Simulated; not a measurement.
**Al_Ga in GaN (F-43m): charge-transition levels and formation energies**

Aim: at which Fermi levels does Al_Ga in GaN (F-43m) change its charge? The model is a cell of 54 host atoms with 1 Ga taken out and 1 Al put in.

Calculated with an electronic-structure code; place-levels on r2SCAN runs: charge-transition levels and formation energies with image-charge correction and potential alignment at the atomic sites; PAW set soft_1.

### Step 1. Set-up

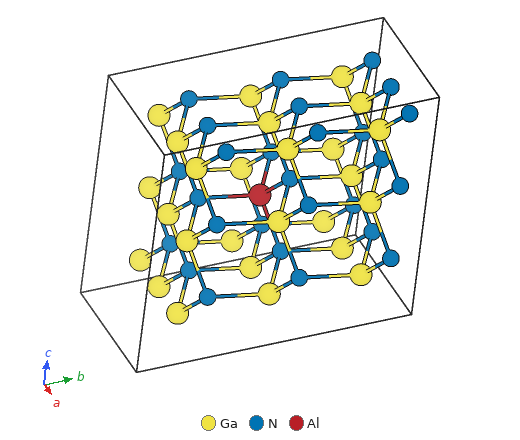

Start, viewed slightly off an axis; gallium yellow, nitrogen blue, aluminium red.

The cell holds 54 atoms: 26 Ga, 27 N and 1 Al. Its edges and angles: a = 9.542 Å, b = 9.542 Å, c = 9.542 Å, α = 60.0°, β = 60.0°, γ = 60.0°. It derives from GaN (space group F-43m). Nearest the centre at fractional (0.333, 0.667, 0.667): Al35 at 0.00 Å, N30 at 1.95 Å, N18 at 1.95 Å, N34 at 1.95 Å, N36 at 1.95 Å, Ga33 at 3.18 Å, Ga17 at 3.18 Å, Ga29 at 3.18 Å.

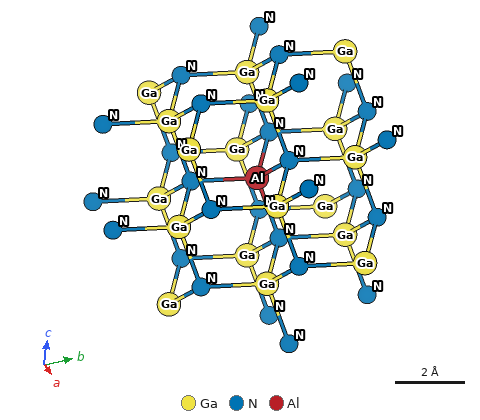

The atoms within 5 Å of the centre.

As a file:

```xyz
54
Lattice="0.0000 6.7473 6.7473 6.7473 0.0000 6.7473 6.7473 6.7473 0.0000" Properties=species:S:1:pos:R:3 pbc="T T T"
Ga    0.0000    0.0000    0.0000
N     1.1245    1.1245    1.1245
Ga    2.2491    2.2491    0.0000
N     3.3736    3.3736    1.1245
Ga    4.4982    4.4982    0.0000
N     5.6227    5.6227    1.1245
Ga    2.2491    0.0000    2.2491
N     3.3736    1.1245    3.3736
Ga    4.4982    2.2491    2.2491
N     5.6227    3.3736    3.3736
Ga    6.7473    4.4982    2.2491
N     7.8718    5.6227    3.3736
Ga    4.4982    0.0000    4.4982
N     5.6227    1.1245    5.6227
Ga    6.7473    2.2491    4.4982
N     7.8718    3.3736    5.6227
Ga    8.9964    4.4982    4.4982
N    10.1209    5.6227    5.6227
Ga    0.0000    2.2491    2.2491
N     1.1245    3.3736    3.3736
Ga    2.2491    4.4982    2.2491
N     3.3736    5.6227    3.3736
Ga    4.4982    6.7473    2.2491
N     5.6227    7.8718    3.3736
Ga    2.2491    2.2491    4.4982
N     3.3736    3.3736    5.6227
Ga    4.4982    4.4982    4.4982
N     5.6227    5.6227    5.6227
Ga    6.7473    6.7473    4.4982
N     7.8718    7.8718    5.6227
Ga    4.4982    2.2491    6.7473
N     5.6227    3.3736    7.8718
Ga    6.7473    4.4982    6.7473
N     7.8718    5.6227    7.8718
Al    8.9964    6.7473    6.7473
N    10.1209    7.8718    7.8718
Ga    0.0000    4.4982    4.4982
N     1.1245    5.6227    5.6227
Ga    2.2491    6.7473    4.4982
N     3.3736    7.8718    5.6227
Ga    4.4982    8.9964    4.4982
N     5.6227   10.1209    5.6227
Ga    2.2491    4.4982    6.7473
N     3.3736    5.6227    7.8718
Ga    4.4982    6.7473    6.7473
N     5.6227    7.8718    7.8718
Ga    6.7473    8.9964    6.7473
N     7.8718   10.1209    7.8718
Ga    4.4982    4.4982    8.9964
N     5.6227    5.6227   10.1209
Ga    6.7473    6.7473    8.9964
N     7.8718    7.8718   10.1209
Ga    8.9964    8.9964    8.9964
N    10.1209   10.1209   10.1209
```

The host's dielectric constants go in as inputs: 6.00 for the electrons alone, 10.56 with the ions, computed on the host (DFPT, PBEsol, on the r2SCAN cell), and a cell off the functional's own equilibrium shifts the ionic part.

The cell's shortest repeat is 9.5 Å.

### Step 2. Charge states

Levels follow from differences of total energies between charge states, each relaxed by itself.

Each atom starts 0.05 Å or so off its site in a random direction: a symmetric start keeps its symmetry, and would miss off-centre moves and Jahn–Teller distortions. Forces are taken on a 2×2×2 shifted mesh. The cell holds 1 electron more than the neutral one, with a uniform background that keeps it neutral on the whole. The electron count is odd, so at least one spin is unpaired; this run locks the moment at 1 μB.

The sampling was tested on the host first: at the k-points planned (1x1x1 shifted 0.25 0.25 0.25) its energy lies 0.067 eV an atom from the dense-mesh value, so the final energies take a denser sampling.

One state's input; the others differ in charge, spin, start and seed, and in occupations where the table says so.

qm1_M1.relax/input.yaml reads:

```yaml
crystal:
  lattice:
    - [0.0, 6.74729083, 6.74729083]
    - [6.74729083, 0.0, 6.74729083]
    - [6.74729083, 6.74729083, 0.0]
  atoms:
    - { symbol: Ga, position: [0.0, 0.0, 0.0] }
    - { symbol: "N", position: [0.08333333, 0.08333333, 0.08333333] }
    - { symbol: Ga, position: [0.0, 0.0, 0.33333333] }
    - { symbol: "N", position: [0.08333333, 0.08333333, 0.41666667] }
    - { symbol: Ga, position: [0.0, 0.0, 0.66666667] }
    - { symbol: "N", position: [0.08333333, 0.08333333, 0.75] }
    - { symbol: Ga, position: [0.0, 0.33333333, 0.0] }
    - { symbol: "N", position: [0.08333333, 0.41666667, 0.08333333] }
    - { symbol: Ga, position: [0.0, 0.33333333, 0.33333333] }
    - { symbol: "N", position: [0.08333333, 0.41666667, 0.41666667] }
    - { symbol: Ga, position: [0.0, 0.33333333, 0.66666667] }
    - { symbol: "N", position: [0.08333333, 0.41666667, 0.75] }
    - { symbol: Ga, position: [0.0, 0.66666667, 0.0] }
    - { symbol: "N", position: [0.08333333, 0.75, 0.08333333] }
    - { symbol: Ga, position: [0.0, 0.66666667, 0.33333333] }
    - { symbol: "N", position: [0.08333333, 0.75, 0.41666667] }
    - { symbol: Ga, position: [0.0, 0.66666667, 0.66666667] }
    - { symbol: "N", position: [0.08333333, 0.75, 0.75] }
    - { symbol: Ga, position: [0.33333333, 0.0, 0.0] }
    - { symbol: "N", position: [0.41666667, 0.08333333, 0.08333333] }
    - { symbol: Ga, position: [0.33333333, 0.0, 0.33333333] }
    - { symbol: "N", position: [0.41666667, 0.08333333, 0.41666667] }
    - { symbol: Ga, position: [0.33333333, 0.0, 0.66666667] }
    - { symbol: "N", position: [0.41666667, 0.08333333, 0.75] }
    - { symbol: Ga, position: [0.33333333, 0.33333333, 0.0] }
    - { symbol: "N", position: [0.41666667, 0.41666667, 0.08333333] }
    - { symbol: Ga, position: [0.33333333, 0.33333333, 0.33333333] }
    - { symbol: "N", position: [0.41666667, 0.41666667, 0.41666667] }
    - { symbol: Ga, position: [0.33333333, 0.33333333, 0.66666667] }
    - { symbol: "N", position: [0.41666667, 0.41666667, 0.75] }
    - { symbol: Ga, position: [0.33333333, 0.66666667, 0.0] }
    - { symbol: "N", position: [0.41666667, 0.75, 0.08333333] }
    - { symbol: Ga, position: [0.33333333, 0.66666667, 0.33333333] }
    - { symbol: "N", position: [0.41666667, 0.75, 0.41666667] }
    - { symbol: Al, position: [0.33333333, 0.66666667, 0.66666667] }
    - { symbol: "N", position: [0.41666667, 0.75, 0.75] }
    - { symbol: Ga, position: [0.66666667, 0.0, 0.0] }
    - { symbol: "N", position: [0.75, 0.08333333, 0.08333333] }
    - { symbol: Ga, position: [0.66666667, 0.0, 0.33333333] }
    - { symbol: "N", position: [0.75, 0.08333333, 0.41666667] }
    - { symbol: Ga, position: [0.66666667, 0.0, 0.66666667] }
    - { symbol: "N", position: [0.75, 0.08333333, 0.75] }
    - { symbol: Ga, position: [0.66666667, 0.33333333, 0.0] }
    - { symbol: "N", position: [0.75, 0.41666667, 0.08333333] }
    - { symbol: Ga, position: [0.66666667, 0.33333333, 0.33333333] }
    - { symbol: "N", position: [0.75, 0.41666667, 0.41666667] }
    - { symbol: Ga, position: [0.66666667, 0.33333333, 0.66666667] }
    - { symbol: "N", position: [0.75, 0.41666667, 0.75] }
    - { symbol: Ga, position: [0.66666667, 0.66666667, 0.0] }
    - { symbol: "N", position: [0.75, 0.75, 0.08333333] }
    - { symbol: Ga, position: [0.66666667, 0.66666667, 0.33333333] }
    - { symbol: "N", position: [0.75, 0.75, 0.41666667] }
    - { symbol: Ga, position: [0.66666667, 0.66666667, 0.66666667] }
    - { symbol: "N", position: [0.75, 0.75, 0.75] }
  host:
    repeats: [3, 3, 3]
    atoms:
      - { symbol: Ga, position: [0.0, 0.0, 0.0] }
      - { symbol: "N", position: [0.25, 0.25, 0.25] }
total_charge: -1
basis:
  ecutwfc: 500
  xc_grid: 2
hamiltonian:
  xc: r2scan
  pseudopotentials: { kind: paw, paw: { folder: soft_1 } }
kpoints:
  mp_grid: { grid: [2, 2, 2], shift: [0.5, 0.5, 0.5] }
magnetization:
  spin_polarized: true
  initial_magnetization: 1
  spin_locking: { lock_magnetization: hard }
scf:
  occupations: { method: fixed }
  max_iter: 80
output:
  forces: true
  charged_corrections:
    epsilon: 6.0
    static_epsilon: 10.56
    defect_position: [0.333333, 0.666667, 0.666667]
relax:
  f_tol: 0.02
  max_steps: 80
  random_displacement: { amplitude: 0.05, seed: 1564 }
checkpoint:
  write: "../qm1_M1.relax.run"
  compress: false
  write_wavefunctions: true
  write_every: 100000
```

Started as:

```sh
$ dft run input.yaml --threads 4 --pin off --max-ram 7536MiB --backend cpu --events-out ev --progress --plain --runs-dir out
```

The run of this state that the levels use, under r2SCAN:

qm1_M1.point/input.yaml reads:

```yaml
crystal:
  checkpoint: "../qm1_M1.relax.run"
  host: checkpoint
total_charge: -1
basis:
  ecutwfc: 500
  xc_grid: 2
hamiltonian:
  xc: r2scan
  pseudopotentials: { kind: paw, paw: { folder: soft_1 } }
kpoints:
  mp_grid: { grid: [2, 2, 2], shift: [0.5, 0.5, 0.5] }
magnetization:
  spin_polarized: true
  initial_magnetization: 1
  spin_locking: { lock_magnetization: hard }
scf:
  occupations: { method: fixed }
  max_iter: 80
output:
  forces: true
  eigenvalues: true
  charged_corrections:
    epsilon: 6.0
    static_epsilon: 10.56
    defect_position: [0.333333, 0.666667, 0.666667]
  eigenstates: { localisation: true }
  populations: true
  efg: {}
  band_densities: [{ bands: [v1, v1] }, { bands: [c1, c1] }]
  write_density: true
  write_potential: true
  volumetric_format: npy
checkpoint:
  read: "../qm1_M1.relax.run"
  write: "../qm1_M1.point.run"
  compress: false
  write_wavefunctions: false
  write_every: 100000
```

Relaxations under r2SCAN at a 2×2×2 shifted mesh; times on 4 threads of Arm Neoverse V1, shared host:

```
charge  moment (μB)  occupations    outcome  steps  largest displacement against the far atoms (Å)     time
    −1            1        fixed  converged      4                                            0.05   11 min
     0            0        fixed  converged      4                                            0.05  4.9 min
    +1            1        fixed  converged      6                                            0.05   19 min
```

Single points under r2SCAN at a 2×2×2 shifted mesh; times on 4 threads of Arm Neoverse V1, shared host:

```
charge  moment (μB)  occupations    outcome     time
    −1            1        fixed  converged  2.4 min
     0            0        fixed  converged     62 s
    +1            1        fixed  converged  2.1 min
```

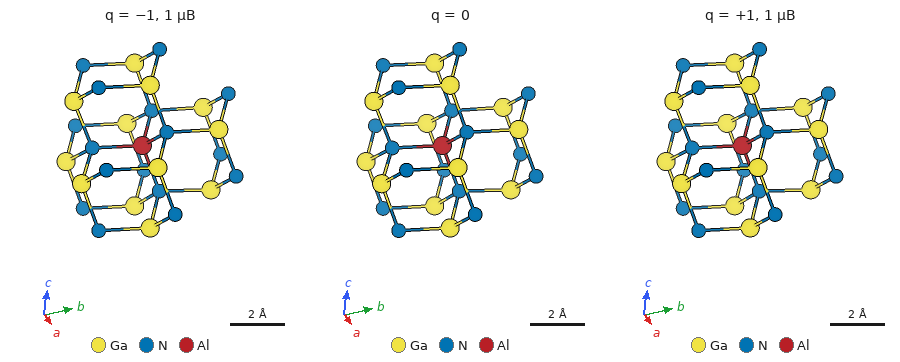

The structures near the centre after relaxation with r2SCAN, by charge.

Distances (Å) from Al35 to the nearest atoms after relaxation with r2SCAN:

```
charge  moment (μB)      1.      2.      3.      4.       5.       6.
    −1            1  N 1.90  N 1.90  N 1.90  N 1.90  Ga 3.17  Ga 3.17
     0            0  N 1.90  N 1.90  N 1.90  N 1.90  Ga 3.17  Ga 3.17
    +1            1  N 1.90  N 1.90  N 1.90  N 1.90  Ga 3.17  Ga 3.17
```

### Step 3. Placing the levels, r2SCAN

A charged cell interacts with its images and the background, and its potential has another zero than the host's. place-levels removes the first by a point-charge model, screened by the static dielectric constant since the ions have relaxed around the charge, and the second by comparing potentials at atoms far from the defect.

The host is a run of the defect-free crystal in the same cutoffs, grids and k-points, so that basis and sampling errors cancel in part in the differences. The host is run in a cell of 2 atoms on a matching mesh. Its band edges are searched through the zone by a band path, so the gap is smaller than, or equal to, that on the mesh. Chemical potentials are energies per atom of Ga (alpha-Ga (Cmce)) and Al (fcc), run with the same functional and cutoff.

levels.point.yaml reads:

```yaml
host:
  run: host.point.run
states: [qm1_M1.point.run, q0.point.run, qp1_M1.point.run]
geometry_from:
  qm1_M1.point.run: qm1_M1.relax.run
  q0.point.run: q0.relax.run
  qp1_M1.point.run: qp1_M1.relax.run
  host.point.run: host.relax.run
chemical_potentials:
  Ga:
    energy: -3790.270342
    dataset: <sha256 of the dataset>
  Al:
    energy: -540.418346
    dataset: <sha256 of the dataset>
epsilon: 6.0
static_epsilon: 10.56
vertical:
  - { from: qm1_M1.point.run, to: qm1_M1.point_neutral.run }
  - { from: qp1_M1.point.run, to: qp1_M1.point_neutral.run }
```

Started as:

```sh
$ dft place-levels levels.point.yaml -- --threads 4 --pin off --max-ram 7536MiB
```

Numbers of over 12 decimals in the logs are rounded to 6 here.

Output:

```text
[... repeated set-up lines and file paths are left out, and long positions are rounded to six places ...]
(+1/0) 0.008 eV beneath the valence edge (-0.315 eV without the band-filling correction), in the valence band
(0/-1) 2.194 eV above the valence edge (+3.711 eV without the band-filling correction), in the conduction band
formation energy of charge +1: -1.886 eV with the Fermi level at the valence edge
formation energy of charge 0: -1.893 eV with the Fermi level at the valence edge
formation energy of charge -1: +0.301 eV with the Fermi level at the valence edge
vertical -1 to 0: no energy, since no alignment is typed
  the change from vertical[0].from (qm1_M1.point.run) to vertical[0].to (qm1_M1.point_neutral.run): by its potential at epsilon 6 it stands at 0.814 0.154 0.154, with an rms radius of about 5.9 Å (3.4 3.4 3.4 Å across the planes of the cell's vectors); [...]
vertical +1 to 0: no energy, since no alignment is typed
  the change from vertical[1].from (qp1_M1.point.run) to vertical[1].to (qp1_M1.point_neutral.run): by its potential at epsilon 6 it stands at 0.898 0.230 0.231, with an rms radius of about 5.2 Å (3.1 2.9 3.0 Å across the planes of the cell's vectors); [...]
  edges by r2scan, gap 2.168 eV; the host is sampled to repeats of 19.08 Å
  the defect's cells are sampled to repeats of 19.08 Å, like sampling
  charge +1: -109523.3341 eV with its correction of -0.015 eV, at epsilon 10.56, aligned at sites: -0.2471 eV, mean over 19 atomic sites at or beyond 4.77 Å from the defect at [0.3333, 0.6667, 0.6667], with +0.000000 for the charge's moments and without [...]
  charge 0: +0.000 eV for its dipole among its images, +0.000 omitted
  charge -1: -109501.0393 eV with its correction of +0.238 eV, at epsilon 10.56, aligned at sites: -0.0068 eV, mean over 19 atomic sites at or beyond 4.77 Å from the defect at [0.3333, 0.6667, 0.6667], with +0.000000 for the charge's moments and without [...]
  of states[2] (qp1_M1.point.run): it parts from the run at its places by a charge that spreads by about 3.1 Å along one vector (1.3 Å or more is wide), by its potential at epsilon 6, taken for that of held ions (one typed too small widens it), where the cell [...]
  of states[0] (qm1_M1.point.run): it parts from the run at its places by a charge that spreads by about 3.4 Å along one vector (1.3 Å or more is wide), by its potential at epsilon 6, taken for that of held ions (one typed too small widens it), where the cell [...]
  of vertical[0].from (qm1_M1.point.run): stability_check_not_made; [...]
  of vertical[1].from (qp1_M1.point.run): band_overlap_at_count; stability_check_not_made; of the run under geometry_from: band_overlap_at_count; [...]
```

Run time: 0.38 s. Hardware: 4 threads of Arm Neoverse V1, shared host.

Levels between the charges placed, in eV above the valence top:

```
        gap (eV)  (+1/0)  (0/−1)
r2SCAN      2.17   -0.01    2.19
```

Corrections by state:

```
charge  moment (μB)  image terms and alignment (eV)  band filling (eV)  ε used  over the lowest of its charge, as the program ranks them, band filling apart (eV)
    +1          1.0                          -0.015             -0.308   10.56                                                                              0.000
     0          0.0                           0.000                  -       -                                                                              0.000
    −1          1.0                           0.238             -1.517   10.56                                                                              0.000
```

The charged structures listed were also run neutral, and place-levels reads from each pair, by the potential or the spins, how wide the charge is by which they differ; that can be the carrier of either run.

```
charge  rms radius (Å)  spread where it is widest against the cell (Å)  wide from (Å)  reading
    +1             5.2                                            3.07           1.35     wide
    −1             5.9                                            3.42           1.35     wide
```

The neutral runs of these pairs need not share the spin of the lowest neutral state, and very wide values only mean spread over the cell.

From the program's caveats on the states, each cut to its opening words:

- charge +1 (1 μB): it parts from the run at its places by a charge that spreads by about 3.1 Å along one vector (1.3 Å or more is wide), by its potential at epsilon 6, taken for [...]
- charge +1 (1 μB): a band-filling correction moves a carrier to the host's band edge, which changes its energy by -0.308 eV
- charge +1 (1 μB): filled levels lie above empty ones at the fixed electron count
- charge +1 (1 μB), −1 (1 μB): flagged: stability check not made
- charge −1 (1 μB): it parts from the run at its places by a charge that spreads by about 3.4 Å along one vector (1.3 Å or more is wide), by its potential at epsilon 6, taken for [...]
- charge −1 (1 μB): a band-filling correction moves a carrier to the host's band edge, which changes its energy by -1.517 eV
- charge −1 (1 μB): its alignment with the host at atomic sites is doubtful: the mean over the far sites moves by -0.0556 eV from their farther parts to their nearer, more than [...]

Formation energies (eV), elemental references (Δμ(Ga) = 0.00 eV, Δμ(Al) = 0.00 eV):

```
charge  Fermi level at the valence top  at the conduction bottom
    +1                           -1.89                      0.28
     0                           -1.89                     -1.89
    −1                            0.30                     -1.87
```

Charge transition levels, in eV, zero at the valence-band top of the host:

```
       conduction bottom  valence top
Al_Ga               2.17         0.00
```

```
        level  energy (eV)
Al_Ga  (+1/0)        -0.01
Al_Ga  (0/−1)         2.19
```

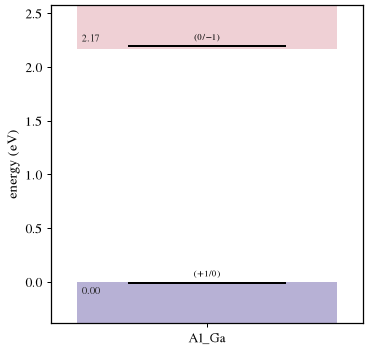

Charge transition levels. Shaded: valence and conduction bands.

### Step 4. Summary of results

```yaml
gap_of_the_host: 2.17 eV (r2SCAN)
level_plus_1_over_0: 0.01 eV below the valence top (-0.32 eV above the valence top without the band-filling term)
level_0_minus_1: 2.19 eV above the valence top, past the conduction bottom (3.71 eV above the valence top without the band-filling term)
lowest_of_the_charges_placed_just_above_the_valence_top_0p02_ev: 0
lowest_of_the_charges_placed_just_below_the_conduction_bottom_0p02_ev: 0
lowest_formation_energy_at_mid_gap_of_the_charges_run_elemental_references: -1.89 eV
```

Of the charges placed (−1, 0 and +1), 0 is the lowest from 0.02 eV above the valence top to 0.02 eV below the conduction bottom, a gap of 2.17 eV. States placed: +1 at 1 μB; 0 at 0 μB; −1 at 1 μB. Other spin states or structures, where not listed, weren't placed. The program finds carriers beyond a band edge of the host and adds a band-filling term at charge −1 (-1.52 eV) and +1 (-0.31 eV); steps to such a charge show no bound level, and a defect level inside a band would be read the same way. Al is taken at its element; compounds, which aren't counted here, bound the chemical potentials and would shift these formation energies. The lowest formation energy (elemental references) is negative across the gap, so the defect would form by itself: these chemical potentials lie beyond what competing compounds allow, or the host is unstable against it. The program doubts the alignment of potentials for at least one state, a sign that the cell is small. Limits: r2SCAN makes the gap too small and tends to spread out bound carriers; where a gas molecule sets a chemical potential or the host's formation energy, its binding is uncorrected.

[Logs are printed without paths, hosts, clocks, repeated set-up lines and the standing remarks that a program may print on its own settings, such as how far it seeks lower states.]

[Hosts, paths, dates, database ids (printed as entryN), source tags and the programs' standing remarks are cut or masked in the printed files.]

[Where a table of states has a column of steps, it counts the stored structures, which are thinned; the runs took as many ionic steps or more.]

[A defect's name tells the site on which it was built; relaxed atoms can leave that site.]

[For some hosts the program warned that the k-mesh of the response run may be too coarse for force constants and the static dielectric constant; such warnings are not shown here.]
